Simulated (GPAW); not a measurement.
Consider TiAg (P4/mmm).

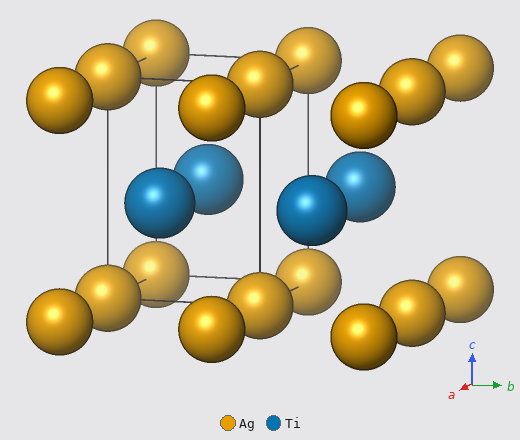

The structure (silver orange, titanium blue). 2×2×1 cells are drawn. Some periodic images of atoms are drawn too.

```xyz
2
Lattice="2.9020 0.0000 0.0000 0.0000 2.9020 0.0000 0.0000 0.0000 4.0770" Properties=species:S:1:pos:R:3 pbc="T T T"
Ag    0.0000    0.0000    0.0000
Ti    1.4510    1.4510    2.0385
```

Absorber: atom 1, with 8 Ti at 2.89 Å and 4 Ag at 2.90 Å (cuboctahedral, site symmetry 4/mmm). Method: GPAW, PBE, excited-electron core hole (neutral cell), 8-atom cell with 5.8 Å between holes, 6×6×6 k points, dipole transitions, Gaussian full width 2.4 eV up to 4 eV, rising linearly to 3.5 eV at 25 eV.

Predict the near-edge structure at the Ag L₃ edge.

Main maxima up to 30 eV above the zero (height): 1.6 eV (1.00), 10.0 eV (1.33), 17.4 eV (1.19) and 23.4 eV (1.44). At an L edge the dipole rule selects empty d and s states; the absorber's d shell is nominally full, so the onset shows only d character mixed into the empty bands. 

The Ag L₃ spectrum (energy from the lowest empty level; intensity scaled to a mean of 1 over the first 20 eV; polarised curves are means over the symmetry-equivalent atoms):

| E (eV) | isotropic | ε ⊥ c | ε ∥ c |
| --- | --- | --- | --- |
| -2.0 | 0.03 | 0.03 | 0.03 |
| -0.5 | 0.34 | 0.33 | 0.37 |
| 1.0 | 0.93 | 0.89 | 1.01 |
| 2.5 | 0.84 | 0.81 | 0.91 |
| 4.0 | 0.52 | 0.52 | 0.51 |
| 5.5 | 0.63 | 0.65 | 0.59 |
| 7.0 | 0.93 | 0.92 | 0.95 |
| 8.5 | 1.21 | 1.20 | 1.24 |
| 10.0 | 1.33 | 1.33 | 1.34 |
| 11.5 | 1.25 | 1.25 | 1.25 |
| 13.0 | 1.12 | 1.12 | 1.12 |
| 14.5 | 1.02 | 1.03 | 1.01 |
| 16.0 | 1.09 | 1.11 | 1.06 |
| 17.5 | 1.18 | 1.19 | 1.17 |
| 19.0 | 1.00 | 1.01 | 1.00 |
| 20.5 | 0.99 | 0.99 | 0.97 |
| 22.0 | 1.31 | 1.31 | 1.30 |
| 23.5 | 1.44 | 1.44 | 1.45 |
| 25.0 | 1.33 | 1.32 | 1.35 |
| 26.5 | 1.13 | 1.13 | 1.15 |
| 28.0 | 0.99 | 0.99 | 0.99 |
| 29.5 | 0.99 | 0.99 | 0.98 |
| 31.0 | 1.05 | 1.06 | 1.03 |

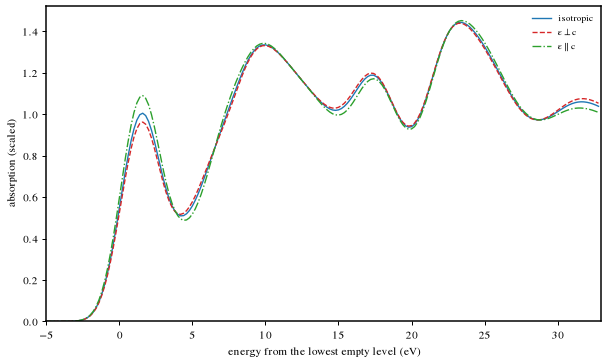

The Ag L₃ edge.

Only the L₃ part is meant: spin–orbit coupling of the core level isn't computed and the L₂ copy isn't added. The script folds with a Gaussian, whereas the core hole's own line is a Lorentzian, so the onset is too steep and the first peak too high. The holes are only 5.8 Å apart, so the shape is probably not converged with cell size; no larger cell was run here. Lifetime broadening is put in by hand, and intensities beyond about 20 eV depend on it and on the partial waves. The structure is a published determination, not relaxed.

Measured cost of the runs behind these results (GPAW, PBE, TiAg, cutoff 430 eV), all on 4 MPI ranks of Intel Xeon Platinum 8488C (Sapphire Rapids), shared host:

| run | atoms | k-mesh | spectrum's k-mesh | empty bands | core hole | wall time |
| --- | --- | --- | --- | --- | --- | --- |
| SCF | 2 | 9×9×6 | – | – | – | 7.6 s |
| core-level spectrum | 8 | 6×6×6 | 6×6×6 | 105 | XCH | 87 s |

[Banner, clock and machine lines of the logs are left out without a mark of their own.]

[Logs are printed without paths, hosts, clocks, repeated set-up lines and the standing remarks that a program may print on its own settings, such as how far it seeks lower states.]

[Hosts, paths, dates, database ids (printed as entryN), source tags and the programs' standing remarks are cut or masked in the printed files.]

[Lists of maxima count a maximum above −3 eV only where it reaches 4 % of the highest in the window and stands out from its surroundings by 2 % of it (1.5 % where it reaches 55 %); shoulders and weaker maxima are passed over, and of the rest the first, up to two pre-edge ones and the few strongest are named.]
